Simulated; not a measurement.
## NbB2 (P6/mmm): coupling and resistivity by level of theory

Aim: compare λ and ρ(T) of NbB2 (P6/mmm) across functionals, potentials and cells. The first relaxation steps of the session are not shown, so no cell shown is the starting entry, unless a step says so.

Calculated with an electronic-structure code; DFT PBEsol, scalar-relativistic, plane waves, PAW, in the first sound run; inputs show where later runs differ.

The experiments to compare with:

For NbB2 (arc-melted stoichiometric polycrystal), “Evidence of unconventional superconductivity in the Ni-doped NbB2 system” (2018, arxiv:1810.09976) gives, by specific heat, Debye fit: Sommerfeld coefficient γ (normal-state electronic specific heat coefficient) 2.217 mJ/(mol K²).

### Step 1. The cell after earlier relaxation steps

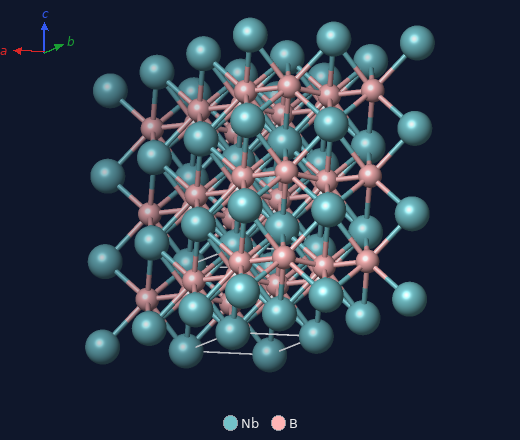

Start, viewed from a free direction; niobium teal, boron pink. 2×3×3 cells are drawn. Some periodic images of atoms are drawn too.

### Step 2. Tight relaxation

Residual forces and stress shift phonon frequencies, so the cell is relaxed again, with tight thresholds and the mesh and smearing of this input. Earlier relaxation steps are not shown.

input.yaml reads:

```yaml
crystal:
  lattice:
    - [3.093926626, 0.0, 0.0]
    - [-1.546963313, 2.6794190555, 0.0]
    - [0.0, 0.0, 3.2926070874]
  atoms:
    - { symbol: Nb, position: [0.0, 0.0, 0.0] }
    - { symbol: B, position: [0.3333333333, 0.6666666667, 0.5] }
    - { symbol: B, position: [0.6666666667, 0.3333333333, 0.5] }
kpoints:
  mp_grid: { grid: [12, 12, 8] }
hamiltonian:
  xc: pbesol
scf:
  occupations: { method: methfessel_paxton, width: 0.2 }
output:
  forces: true
  stress: true
  eigenvalues: true
relax:
  adjacent_minimum: "off"
  f_tol: 0.001
  max_steps: 60
  cell: { stress_tol: 0.01 }
```

Command:

```
dft run input.yaml --threads 8 --pin off --max-ram 16384MiB --backend cpu --events-out ev --progress --plain --runs-dir out
```

Numbers of over 12 decimals in the logs are rounded to 6 here.

What it wrote:

```text
[the first part of the log is left out]
  E_paw        = -3168.494155  (= ΣΔE_a)
  E_vpaw       = -113.787247  (= ΣTr[D̂ρ^β])
  E_aug_tail   = 0.000004  (compensation charges beyond the density's cutoff)
  E_ewald      = -1558.965083
  E_core_change = 0.218131  (= ΣΔE_core)
  E_smearing   = -0.000716  (= −TS)
  E_closure    = 0.000000  (closes the sum)
  Σ components = -4803.155917   (vs F -4803.155917, Δ=0.00e0)
--- Forces (eV/Å), atoms counted from 1 ---
  atom   1  Nb    -0.00000000    -0.00000000     0.00000000
  atom   2  B     -0.00000000     0.00000000     0.00000000
  atom   3  B     -0.00000000    -0.00000000     0.00000000
  max |Σ_I F_I| component: 9.25e-17 eV/Å
--- Stress (GPa, compression-positive) ---
        0.006465       0.000000       0.000000
       -0.000000       0.006465       0.000000
        0.000000       0.000000       0.008368
  P = ⅓ Tr σ = 0.0071 GPa (0.071 kbar)
--- Band table (eV; the first three rows and the last of 95) ---
  k-point 0: bands = ["-36.9785", "-13.2022", "-12.7453", "-12.7453", "4.3057", "14.2584", "14.2584", "14.2861", "15.5258", "19.9185", "19.9185", "21.8588", "21.8588", "22.9304"]
  k-point 1: bands = ["-36.9748", "-13.2614", "-12.7407", "-12.7407", "4.5625", "13.4211", "14.4366", "14.4366", "16.2782", "19.0598", "19.0598", "21.3092", "21.3092", "22.9932"]
  k-point 2: bands = ["-36.9659", "-13.4012", "-12.7293", "-12.7293", "5.2617", "12.0194", "14.9648", "14.9648", "17.4874", "17.8783", "17.8783", "20.0170", "20.0170", "22.9477"]
  k-point 94: bands = ["-36.8495", "-13.3826", "-13.2313", "-13.2313", "8.4247", "8.4247", "12.4620", "14.2886", "14.2886", "20.9260", "23.3725", "23.3725", "23.8007", "23.8007"]
--- Relaxed structure (3 steps of the walk, 3 accepted, 1 SCFs on fresh bases) ---
  F+E_penalty+E_count = -4803.15591733 eV   max|allowed force component| = 4.441e-16 eV/Å   (the final SCF, on the basis selected at the relaxed cell)
  cell:  # Å, volume = 27.2908 Å³
    - [3.092408, 0.0, 0.0]
    - [-1.546204, 2.678104, 0.0]
    - [0.0, 0.0, 3.295278]
  atoms:
    - { symbol: Nb, position: [0, 0, 0.0] }
    - { symbol: B, position: [0.333333, 0.666667, 0.5] }
    - { symbol: B, position: [0.666667, 0.333333, 0.5] }
```

Wall time 2.7 s (8 threads of Arm Neoverse V2, shared host); peak memory 0.35 GiB.

Little changed from the start: no atom moved by 0.005 Å and no cell edge by 0.1 %.

Numbers from this step:

```
pressure          : 0.007100 GPa
volume per atom   : 9.097 Å³
metallic on mesh  : yes
gap on the k-mesh : 0 eV
```

The largest force is now zero by symmetry and the largest stress component 0.0084 GPa.

### Step 3. Relaxing tightly for phonons (LDA, PAW)

The cell is relaxed at this level, with tight thresholds.

This step: DFT LDA, scalar-relativistic, plane waves, PAW.

input.yaml, as its differences from that of step 2:

```diff
@@ -12,3 +12,3 @@
 hamiltonian:
-  xc: pbesol
+  xc: lda
 scf:
```

Total energies of two functionals don't compare.

What it wrote:

```text
[the first part of the log is left out]
  E_paw        = -3110.272267  (= ΣΔE_a)
  E_vpaw       = -117.019683  (= ΣTr[D̂ρ^β])
  E_aug_tail   = 0.000001  (compensation charges beyond the density's cutoff)
  E_ewald      = -1568.272089
  E_core_change = 0.517363  (= ΣΔE_core)
  E_smearing   = -0.000492  (= −TS)
  E_closure    = 0.000000  (closes the sum)
  Σ components = -4744.500266   (vs F -4744.500266, Δ=0.00e0)
[...]
--- Stress (GPa, compression-positive) ---
       -0.000038       0.000000      -0.000000
        0.000000      -0.000038      -0.000000
       -0.000000      -0.000000       0.000027
  P = ⅓ Tr σ = -0.0000 GPa (-0.000 kbar)
--- Band table (eV; the first three rows and the last of 95) ---
[...]
--- Relaxed structure (5 steps of the walk, 5 accepted, 2 SCFs on fresh bases) ---
[...]
cell:  # Å, volume = 26.8071 Å³
    - [3.070901, 0.0, 0.0]
    - [-1.535451, 2.659478, 0.0]
    - [0.0, 0.0, 3.282364]
  atoms:
    - { symbol: Nb, position: [0, 0, 0.0] }
    - { symbol: B, position: [0.333333, 0.666667, 0.5] }
    - { symbol: B, position: [0.666667, 0.333333, 0.5] }
```

It took 3.3 s on 8 threads; peak memory 0.35 GiB; 14 s of CPU time.

The steps of the relaxation:

```
step  energy less that of the first step (eV)  largest force component (eV/Å)  pressure (GPa)  volume (Å³)
   1                                   0.0000                          0.0000           -5.55        27.30
   2                                  -0.0091                          0.0000            0.71        26.74
   3                                  -0.0096                          0.0000           -0.02        26.81
   4                                  -0.0096                          0.0000            0.00        26.81
   5                                  -0.0090                          0.0000           -0.03        26.81
   6                                  -0.0090                          0.0000            0.00        26.81
   7                                  -0.0090                          0.0000            0.00        26.81
```

The log counts 2 steps on a newly chosen plane-wave basis, not all of them marked here; energy and pressure can jump at such steps.

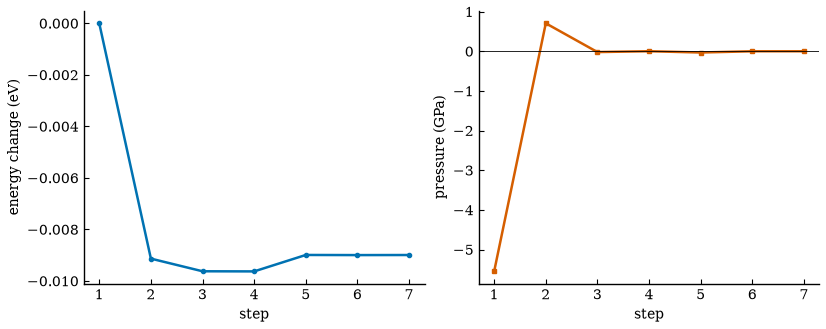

Energy and pressure along the relaxation.

```csv
"conventional cell, symmetrised",before,after,change
a (Å),3.094,3.071,-0.7 %
b (Å),3.094,3.071,-0.7 %
c (Å),3.293,3.282,-0.3 %
volume (Å³/atom),9.10,8.94,-1.8 %
```

Final coordinates:

```xyz
3
Lattice="3.0709 0.0000 0.0000 -1.5355 2.6595 0.0000 0.0000 0.0000 3.2824" Properties=species:S:1:pos:R:3 pbc="T T T"
Nb    0.0000    0.0000    0.0000
B     0.0000    1.7730    1.6412
B     1.5355    0.8865    1.6412
```

Numbers from this step:

| Quantity | Value |
| --- | --- |
| pressure | -1.65e-5 GPa |
| volume per atom | 8.936 Å³ |

The largest force is now zero by symmetry and the largest stress component 3.8e-5 GPa, small enough for phonons.

### Step 4. Resistivity: LDA at its own relaxed cell

The functional sets the lattice constant, the bands and the force constants.

input.yaml reads:

```yaml
crystal:
  lattice:
    - [3.0709011202, 0.0, 0.0]
    - [-1.5354505601, 2.6594783826, 0.0]
    - [0.0, 0.0, 3.2823643157]
  atoms:
    - { symbol: Nb, position: [0.0, 0.0, 0.0] }
    - { symbol: B, position: [0.3333333333, 0.6666666667, 0.5] }
    - { symbol: B, position: [0.6666666667, 0.3333333333, 0.5] }
kpoints:
  mp_grid: { grid: [9, 9, 6] }
hamiltonian:
  xc: lda
scf:
  occupations: { method: methfessel_paxton, width: 0.2 }
output:
  eigenvalues: true
phonons:
  method: dfpt
  qmesh: [3, 3, 2]
  temperatures: { t_max: 1000, t_step: 50 }
  qpath:
    path:
      - [[0.0, 0.0, 0.0], [0.5, 0.0, 0.0], [0.33333333, 0.33333333, 0.0], [0.0, 0.0, 0.0], [0.0, 0.0, 0.5], [0.5, 0.0, 0.5], [0.33333333, 0.33333333, 0.5], [0.0, 0.0, 0.5]]
      - [[0.5, 0.0, 0.5], [0.5, 0.0, 0.0]]
      - [[0.33333333, 0.33333333, 0.5], [0.33333333, 0.33333333, 0.0]]
    npoints: 10
  electrical_resistivity:
    mesh: [12, 12, 12]
    temperatures: [20.0, 50.0, 80.0, 100.0, 150.0, 200.0, 273.0, 300.0, 400.0, 500.0, 600.0, 800.0]
  superconductivity: { mesh: [12, 12, 12], eliashberg_equations: false }
```

What it wrote:

```text
[...]
Crystal: 3 atoms, lattice volume = 26.807 Å³
Basis set: ecut = 420 eV, 551 PW (Γ), exchange–correlation on 48×48×48 points (8 copies of the dense FFT grid, shifted against one another)
Bands: 14, of which v1, the nominal top of the filled ones, is band 10 counted from 1 (9 counted from 0)
Symmetry: 24 space group operations
k-points: 48 of 486
[...]
SCF iter   1: F=—  HF=-4744.474179 eV  |F-HF|=—  |Δ(HF+E_count)|=         —  Δρ=6.22e-3  dr2=7.24e-3  ethr=1.77e-3  ⟨swp⟩=5.2  Hψ=3441  notcnv=0
[...]
SCF iter   8: F=-4744.472168 eV  HF=-4744.472168 eV  |F-HF|=1.82e-12  |Δ(HF+E_count)|=  2.36e-11  S|Δr|=    0.00e0  Δρ=8.20e-8  dr2=8.22e-13  ethr=1.00e-12  ⟨swp⟩=5.8  Hψ=2608  notcnv=0
SCF 1 converged in 8 iterations: F = -4744.472168 eV  dr2 = 8.22e-13
[...]
phonons: the bands overlap, so this run is a metal and interpolates without the dipole-dipole term. If the crystal is really an insulator or semiconductor, its LO-TO splitting is missing
NSCF: frozen V_eff on 48 k-points
[...]
DFPT response loops at q = (0, 0, 0) (fractional): preconditioner auto → Kerker (q_TF=auto, 2.576 Å⁻¹) (partly filled bands, converged f_vac=0.000); β = 1.00, the filter's whole step (`scf.mixing.beta` (0.50) is not read by the response loops under this deck's `scf.mixing.preconditioner`; to damp them name `kerker` or `kerker_dos`, under which they read `scf.mixing.beta`, and type it under 1.00, their step now; both keys bind the ground state too); Broyden in place of MSR1
[...]
SCF iter   1: F=—  HF=-4744.474179 eV  |F-HF|=—  |Δ(HF+E_count)|=         —  Δρ=6.22e-3  dr2=7.24e-3  ethr=1.77e-3  ⟨swp⟩=5.2  Hψ=3441  notcnv=0
[...]
SCF iter   8: F=-4744.472168 eV  HF=-4744.472168 eV  |F-HF|=0.00e0  |Δ(HF+E_count)|=  2.36e-11  S|Δr|=    0.00e0  Δρ=8.14e-8  dr2=8.07e-13  ethr=1.00e-12  ⟨swp⟩=2.0  Hψ=1322  notcnv=0
SCF 2 converged in 8 iterations: F = -4744.472168 eV  dr2 = 8.07e-13
[...]
SCF converged after 8 iterations
Stability not checked: this state was not tested for a lower state beside it, because cold or Methfessel-Paxton smearing, or corrected tetrahedra, fill the levels in a way that the test cannot read (fill_not_monotonic; see scf.lower_state_search)
Free energy (F): -4744.472168 eV
[...]
Internal energy: -4744.468330 eV  (E = F + TS)
E sigma→0 (E₀):  -4744.471209 eV
Entropy (-TS):   -0.003838 eV (-1.279 meV/atom)
Fermi energy:    18.806235 eV
[...]
--- Band table (eV; the first three rows and the last of 48) ---
  k-point 0: bands = [... 6 lower, 14.3930, 14.4273, 15.6694, 20.1636, 20.1636, 22.0462, 22.0462, 23.1923]
  k-point 1: bands = [... 6 lower, 14.7110, 14.7110, 16.8069, 18.8684, 18.8684, 21.1145, 21.1145, 23.3379]
  k-point 2: bands = [... 6 lower, 15.6389, 15.6389, 17.5079, 17.5079, 18.4994, 19.1975, 19.1975, 23.1683]
  k-point 47: bands = [... 6 lower, 12.6091, 14.4703, 14.4703, 21.1656, 23.7221, 23.7221, 24.0995, 24.0995]
--- Phonons (Γ-DFPT): 4 representative perturbations + reference (Σ response iterations 14) ---
  ASR residual: 8.466e-5 → 0.000e0 eV/Å²; symmetrization residual: 2.738e-8 eV/Å²
  ASR residual per site (eV/Å²): 8.47e-5 6.03e-6 6.03e-6
  Γ frequencies (cm⁻¹): 0.00 0.00 0.00 363.24 363.24 484.65 537.03 704.62 704.62
--- Phonons (arbitrary-q DFPT): 6 irreducible q on the 3×3×2 mesh ---
  q = [0.0000, 0.0000, 0.0000] (star 1, of the zone-centre solve; hermiticity 3.61e-9, symmetrization 8.78e-14): -0.00 -0.00 -0.00 363.24 363.24 484.65 537.03 704.62 704.62
  q = [0.0000, 0.0000, -0.5000] (star 1, 4 solved perturbations in 296 linear systems a pass and spin channel, the states on 100 of 486 k-point pairs; hermiticity 5.87e-13, symmetrization 2.94e-13): 145.66 145.66 231.45 417.85 417.85 567.69 568.06 791.14 791.14
  q = [0.0000, 0.3333, 0.0000] (star 6, 6 solved perturbations on 180 of 486 k-point pairs; hermiticity 9.48e-9, symmetrization 3.96e-14): 184.12 184.82 229.67 490.87 499.38 529.52 618.26 770.68 787.92
[...]
sum rule: each row above includes the acoustic sum rule's correction from the zone centre's row sums; it moved no ω² by more than (0.50 cm⁻¹)²
  mesh force constants: q→R imaginary residual 0.00e0; ASR residual 8.466e-5 → 0.000e0 eV/Å²; symmetrization residual 1.599e-14 eV/Å²
  interpolated dispersion: 93 rows × 9 modes
  density of states and harmonic sums: on the 24×24×20 q-mesh, interpolated from the force constants of a 3×3×2 supercell (no non-analytic term)
  largest difference from the sums on the solved wave vectors: F 2.19e-2 eV, S 3.62e-5 and C_V 1.43e-5 eV/K
  zero-point energy: 0.262753 eV/cell   skipped modes (ω ≤ 0): 3   left out of the sums: 2.89e-5 of the cell's modes: C_V's classical limit lies that fraction below 3 k_B per atom; for a crystal, a wire or a layer, F and S can be off by more, and a phonons.interpolated_qmesh denser along its periods is the remedy for the sampling
--- Electrical resistivity: potentials and phonons of a 3×3×2 supercell ---
  scattering by harmonic phonons alone, with no dipole-dipole term; scattering by other electrons, impurities, surfaces and spin disorder is left out, and so is spin–orbit coupling
  the resistivity is that of a variational response, whose dependence on the energy is improved iteratively
  at the Fermi level of each mesh (of a tensor a third of its trace):
           mesh   spin    states/(eV spin)  plasma energy (eV)         λ      λ_tr    ħω_log (meV)
       12×12×12                     0.4803              7.9014    0.8577    0.8204          25.043
          6×6×6                     0.5379              7.0530    1.0535    1.0276          22.528
          3×3×3                     0.6935              6.6767    1.1988    1.2505          23.255
  resistivity on the deck's mesh, µΩ·cm:
     T (K)       trace/3  mesh converged            xx            yy            zz    lowest order   relaxation time
     20.00     3.0793e-3              no     3.6575e-3     3.6575e-3     1.9228e-3       2.0119e-2         4.2166e-3
     50.00     3.0354e-1              no     3.2794e-1     3.2794e-1     2.5472e-1       5.4151e-1         3.4419e-1
     80.00      1.2737e0              no      1.3560e0      1.3560e0      1.1090e0        1.7059e0          1.3734e0
    100.00      2.1286e0              no      2.2636e0      2.2636e0      1.8587e0        2.6344e0          2.2646e0
    150.00      4.5297e0              no      4.8220e0      4.8220e0      3.9453e0        5.1833e0          4.7438e0
    200.00      7.1486e0              no      7.6183e0      7.6183e0      6.2092e0        7.9395e0          7.4317e0
    273.00      1.1178e1              no      1.1927e1      1.1927e1      9.6805e0        1.2142e1          1.1560e1
    300.00      1.2692e1              no      1.3548e1      1.3548e1      1.0982e1        1.3714e1          1.3110e1
    400.00      1.8276e1              no      1.9527e1      1.9527e1      1.5775e1        1.9517e1          1.8832e1
    500.00      2.3752e1              no      2.5393e1      2.5393e1      2.0470e1        2.5235e1          2.4447e1
    600.00      2.9105e1              no      3.1126e1      3.1126e1      2.5061e1        3.0864e1          2.9939e1
    800.00      3.9484e1              no      4.2238e1      4.2238e1      3.3977e1        4.1928e1          4.0599e1
  mean free path at 20 K (of a tensor a third of its trace): 59620 nm by what each carries, 23838 by the Fermi surface alone
  Hall coefficient in a weak field at 20 K (a third of the trace): -3.076e-10 m³/C (how far it moves between the two finest meshes is not known); by each state's relaxation time: -4.993e-10 m³/C; by a constant relaxation time: -1.044e-10 m³/C
[...]
the resistivity times a path that all electrons share, by the Fermi surface of the deck's mesh alone (a third of the trace): 7.007e-16 Ω·m²
  not converged in the mesh (λ; λ_tr; the resistivity at 20 K by 57.73 %; the resistivity at 50 K by 78.07 %; the resistivity at 80 K by 82.36 %; the resistivity at 100 K by 82.50 %; the resistivity at 150 K by 81.21 %; the resistivity at 200 K by 79.60 %; the resistivity at 273 K by 77.82 %; the resistivity at 300 K by 77.32 %; the resistivity at 400 K by 76.02 %; the resistivity at 500 K by 75.20 %; the resistivity [...]
  vibrations of 18 cells: unjudged by the run; compare a larger repeat
  the changes of the potential over all sites missed a rigid shift's by 0.00 % (the site terms' by 0.05 %)
  between the force constants' wavevectors the phonons are obtained by Fourier interpolation alone: along a vector of fewer than three repeats the shortest translation of the supercell is 6.565 Å, and under 7.500 Å the phonon self-energy is left out by default: enlarge phonons.supercell (under dfpt, phonons.qmesh)
--- Superconductivity: potentials and phonons of a 3×3×2 supercell ---
  pairing by harmonic phonons, in the closed forms alone; spin fluctuations are left out, and so is spin–orbit coupling
           mesh         λ    ħω_log (meV)  μ* declared at (meV)
       12×12×12    0.8577          25.043               40.649
          6×6×6    1.0535          22.528               38.278
          3×3×3    1.1988          23.255               34.016
  λ by the species' shares of the modes' patterns: Nb 0.6415, B 0.2163
  transition temperature on the deck's mesh (K), isotropic and anisotropic, restricted to the Fermi surface (FSR) and over the full bandwidth (FBW), and the last with the density of states resolved in a narrower window:
        μ*   McMillan   Allen–Dynes      iso. FSR      iso. FBW    aniso. FSR    aniso. FBW  narrow window
      0.08     17.492        18.672             -             -             -             -              -
      0.10     15.603        16.548             -             -             -             -              -
      0.12     13.774        14.529             -             -             -             -              -
      0.13     12.886        13.559             -             -             -             -              -
      0.14     12.016        12.616             -             -             -             -              -
      0.16     10.341        10.814             -             -             -             -              -
      0.20      7.284         7.568             -             -             -             -              -
  not judged without the Eliashberg equations: between neighbouring meshes, the two finest first, λ moves by 22.82 % and 13.79 %
  vibrations of 18 cells: unjudged by the run; compare a larger repeat
[...]
```

It took 39 s on 8 threads; peak memory 0.72 GiB; 4.4 min of CPU time.

The column dr2 measures how far the density is from self-consistency, as an energy; F and HF (Harris–Foulkes) agree once it is small.

This step gave:

| Item | Value |
| --- | --- |
| zero point energy | 0.2628 eV/cell |
| share of imaginary modes in the plain interpolation between solved wavevectors | 0 |
| highest frequency, solved or plainly interpolated | 832.6 cm⁻¹ |
| Debye temperature (second moment) | 972 K |
| resistivity at 300 K | 12.69 μΩ cm, mean of the axes |
| coupling constant λ | 0.8577 |
| density of states at the Fermi level | 0.4803 states/eV a spin and cell |
| log mean phonon energy ħω_log | 25.04 meV |
| transport coupling constant λ_tr | 0.794, 0.794, 0.8731 (xx, yy, zz) |
| Drude plasma energy | 7.501, 7.501, 8.647 eV (xx, yy, zz) |
| resistivity times mean free path | 7.665, 7.665, 5.692 × 10⁻¹⁶ Ω m² (xx, yy, zz) |
| second-moment phonon energy ħω₂ | 40.65 meV |

Solved on the 3×3×2 mesh alone; all other wavevectors are interpolated. The phonon branches at the labelled points (cm⁻¹):

```
    point  branch 1  branch 2  branch 3  branch 4  branch 5  branch 6  branch 7  branch 8  branch 9
        Γ         0         0         0       363       363       485       537       705       705
        M       199       205       247       481       525       534       727       763       772
        K       195       226       226       471       471       568       693       693       833
        Γ         0         0         0       363       363       485       537       705       705
        A       146       146       232       418       418       568       568       791       791
        L       107       156       240       494       496       595       718       718       769
        H        48       235       235       580       580       610       662       662       783
        A       146       146       232       418       418       568       568       791       791
jump to L       107       156       240       494       496       595       718       718       769
        M       199       205       247       481       525       534       727       763       772
jump to H        48       235       235       580       580       610       662       662       783
        K       195       226       226       471       471       568       693       693       833
```

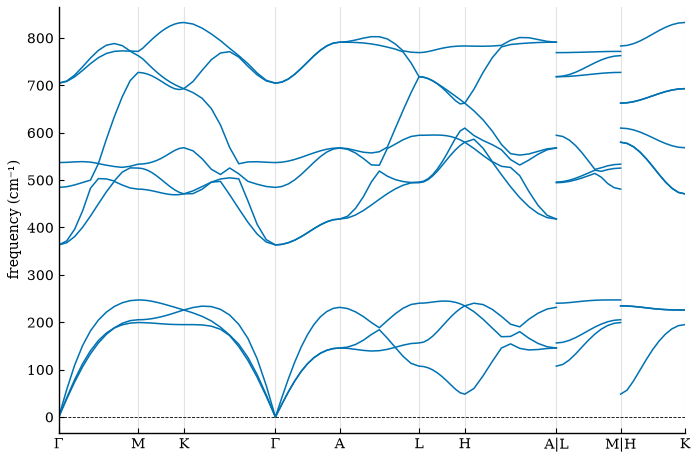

Phonon branches along the path.

(Part 1 of 5 ends here.)

[Logs are printed without paths, hosts, clocks, repeated set-up lines and the standing remarks that a program may print on its own settings, such as how far it seeks lower states.]

[Hosts, paths, dates, database ids (printed as entryN), source tags and the programs' standing remarks are cut or masked in the printed files.]
